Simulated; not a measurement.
**CoO: exchange against strain, a fit and a prediction**

How does one exchange coupling of CoO follow strain? One row of the series is withheld as a test of the fit.

Program: an electronic-structure code. Level of theory: PBEsol with U = 3.5 eV on Co d; plane-wave spin-polarised DFT, collinear, PAW, exchange couplings from one run's states; PAW set soft_1. Results are calculated unless marked as measured.

In doubt: couplings from runs with rigid moments are approximate, which bears on exchange couplings and what follows from them.

### Step 1. Set-up

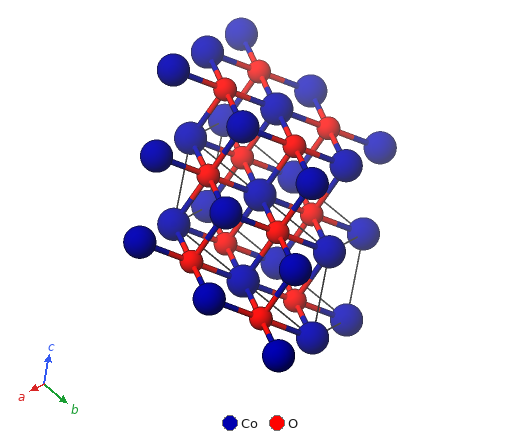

Start, viewed slightly off an axis; cobalt blue, oxygen red. 2×1×2 cells are drawn. Some periodic images of atoms are drawn too.

### Step 2. The reference run

input.yaml

```yaml
crystal:
  lattice:
    - [-1.508, 1.508, 2.1072475377]
    - [3.016, -3.016, 4.2144950754]
    - [1.508, 1.508, -2.1072475377]
  atoms:
    - { symbol: Co, position: [0.0, 0.0, 0.0], spin: 2.5 }
    - { symbol: Co, position: [0.0, 0.5, 0.0], spin: -2.5 }
    - { symbol: O, position: [0.5, 0.25, 0.0] }
    - { symbol: O, position: [0.5, 0.75, 0.0] }
magnetization:
  spin_polarized: true
kpoints:
  mp_grid: { grid: [12, 6, 12] }
  band_path:
    path:
      - [0.0, 0.0, 0.0]
      - [0.3445074879, -0.6890149759, 0.3445074879]
      - [0.6554925121, -0.3109850241, -0.3445074879]
      - [0.5, 0.0, -0.5]
      - [0.0, 0.0, 0.0]
      - [0.5, 0.5, -0.5]
      - [0.6859850241, 0.1280299517, -0.3140149759]
    npoints: 11
hamiltonian:
  xc: pbesol
  hubbard:
    sites: [{ species: Co, l: d, u_eff: 3.5, starting_ns: occupation_matrices }]
    projectors: ortho-atomic
  pseudopotentials: { kind: paw, paw: { folder: soft_1 }, xc_functional: pbe }
scf:
  occupations: { method: fermi_dirac, width: 0.05 }
  lower_state_search: "off"
output:
  write_bands: true
  eigenstates:
    nscf_kmesh: { grid: [12, 6, 12] }
    top_band: c46
    exchange_couplings: { magnetic: [{ species: Co }], moments: rigid }
checkpoint:
  read: ground.run
```

On the command line:

```bash
> dft run input.yaml --threads 4 --pin off --max-ram 8192MiB --backend cpu --events-out ev --progress --plain --runs-dir out
```

Numbers of over 12 decimals in the logs are rounded to 6 here.

Log:

```text
[...]
k-point 1 ↑: bands = [... 19 lower, 11.3844, 11.6075, 11.6812, 12.0758, 15.2898, 15.7318, 16.4516, 16.6244, ... 4 higher]
  k-point 2 ↑: bands = [... 19 lower, 11.3217, 11.5212, 12.0144, 12.0745, 15.3210, 15.7975, 16.6200, 17.6200, ... 4 higher]
  k-point 241 ↓: bands = [... 19 lower, 11.6572, 11.7914, 12.1992, 12.4485, 15.5725, 16.3662, 16.4252, 20.9235, ... 4 higher]
Occupation matrices written to <dir>
[key lines of the parts left out:]
SCF converged after 15 iterations
Magnetization: 0.0000 μB (23.0000 up, 23.0000 down)
Free energy (F): -11302.981844 eV
Fermi energy:    13.996286 eV
```

Elapsed: 42 s, on 4 threads of Arm Neoverse V2, shared host; peak memory 1.2 GiB; 2.7 min of CPU time.

The state is antiferromagnetic, the couplings are taken by the formula for rigid moments, and E = −Σ J_ij e_i·e_j over ordered pairs of unit vectors. The series follows the Co–Co pairs at 4.21 Å that are the strongest in this run. The other runs scale the cell and the atoms with it by 1 + ε, without relaxing, and converge the same order anew.

### Step 3. The series

| strain ε (%) | J (meV) | mean-field temperature (K) | largest moment (μB) | cheapest rotation on the mesh | gap |
| --- | --- | --- | --- | --- | --- |
| -4 | -11.46 | 612 | 2.44 | not negative | open |
| -2 | ? | ? | ? | ? | ? |
| -1 | -9.137 | 480 | 2.49 | not negative | open |
| 0 | -8.456 | 442 | 2.51 | not negative | open |
| +1 | -7.831 | 407 | 2.53 | not negative | open |
| +2 | -7.241 | 375 | 2.54 | not negative | open |
| +4 | -6.189 | 318 | 2.57 | not negative | open |

The cheapest rotation is the lowest energy of a small turn of the moments; a negative one marks a state that is not the lowest by its couplings. Wanted: J at strain ε = -2 %.

### Step 4. The fit

J is a net of several terms, and no law is assured; as a first guess try a power of the distance, |J| ∝ d^(−n), a straight line of ln|J| against ln(1 + ε): ln|J| = a + b ln(1 + ε), with n = −b.

| x = ln(1 + ε) | y = ln\|J\| | x − x̄ | y − ȳ | fit |
| --- | --- | --- | --- | --- |
| -0.04082 | 2.439 | -0.0438 | 0.331 | 2.445 |
| -0.01005 | 2.212 | -0.0131 | 0.105 | 2.208 |
| 0 | 2.135 | -0.00302 | 0.0271 | 2.131 |
| 0.009950 | 2.058 | 0.00693 | -0.0497 | 2.054 |
| 0.01980 | 1.980 | 0.0168 | -0.128 | 1.979 |
| 0.03922 | 1.823 | 0.0362 | -0.285 | 1.829 |

With x̄ = 0.003017 and ȳ = 2.108, least squares gives b = Σ(x − x̄)(y − ȳ)/Σ(x − x̄)² = -7.689 and a = ȳ − b x̄ = 2.131. At x = -0.02020 the line gives y = 2.286, so J = -9.84 meV.

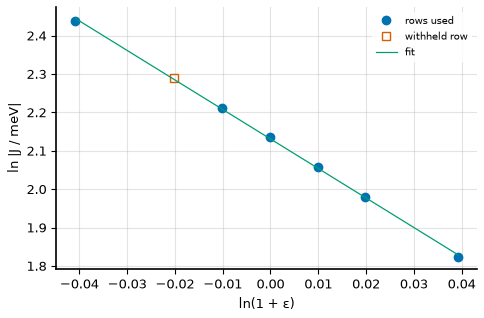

The straight-line fit, with the withheld run beside it.

### Step 5. Summary of results

```json
{
  "J predicted by the fit": "-9.84 meV",
  "J of the withheld run": "-9.86 meV",
  "mean-field temperature of the withheld run": "521 K",
  "largest moment of the withheld run": "2.48 μB",
  "its cheapest rotation and gap": "not negative, open"
}
```

**Reading.** The fit predicts -9.84 meV, and the withheld run gave -9.86 meV: a miss of under 1 %. The line holds the rows used within 1 % of J. The mean exponent is n = 7.7; between neighbouring rows it runs from 7.4 to 8.1. At constrained moments the reference run gives -7.71 meV for these pairs.

What this leaves open: Computed site moments are counted inside spheres whose size follows the cell. Couplings at rigid moments can miss size and sign. Atoms were strained with the cell and not relaxed. Temperatures are mean-field values for classical spins, which lie above the model's own transition. Against total energies, these couplings put the other orders at 106 meV («ferro +», self-consistent 103), 109 meV («antiferro q=(0,0,1/2) +−», self-consistent 123) and 109 meV («antiferro q=(1/2,1/2,1/2) +−», self-consistent 123) a magnetic atom above «antiferro q=(0,1/2,0) +−» (free energies at a smearing of 0.05 eV; pairs out to 9.5 Å, the last 1 Å of which moves the sums by up to 0.22 meV; q in fractions of the reciprocal vectors of the smallest cell). The cell is a database entry; whether it is the phase that this substance takes at low temperature was not checked, so the results belong to this structure alone. The program's own search for lower states was off in the run that this rests on.

[Logs and program files are shortened in this print: banners, set-up blocks, solver, clock and traceback lines can be left out without a mark of their own.]

[Logs are printed without paths, hosts, clocks, repeated set-up lines and the standing remarks that a program may print on its own settings, such as how far it seeks lower states.]

[Hosts, paths, dates, database ids (printed as entryN), source tags and the programs' standing remarks are cut or masked in the printed files.]

[Where a cell is said to come from a database of computed structures, the database is the Materials Project.]
